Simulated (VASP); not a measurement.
# FeNi seen along its three axes

Tetrataenite (FeNi) in the tetragonal space group P4/mmm; a = 2.442 Å and c = 3.507 Å. The picture shows the structure after relaxing cell and atoms with PBEsol with D3(BJ) dispersion in VASP.

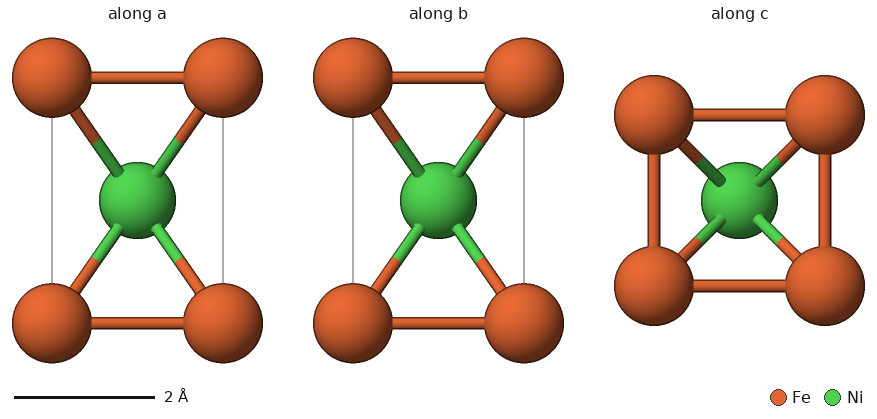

Down c the outline of the cell is a square, 2.44 Å on a side. The other two views show the cell's height c = 3.51 Å.

Atoms that lie behind one another merge in such a view: the 9 balls drawn show at 5 places down a, 5 places down b and 5 places down c.

Cost of the run (VASP, cell relaxation, PBEsol+D3(BJ), spin-polarised, FeNi, 2 atoms, k-mesh 18×18×12, cutoff 450 eV): 11 min of wall time on 4 MPI ranks of AMD EPYC 7R43 (Zen 3), shared host.
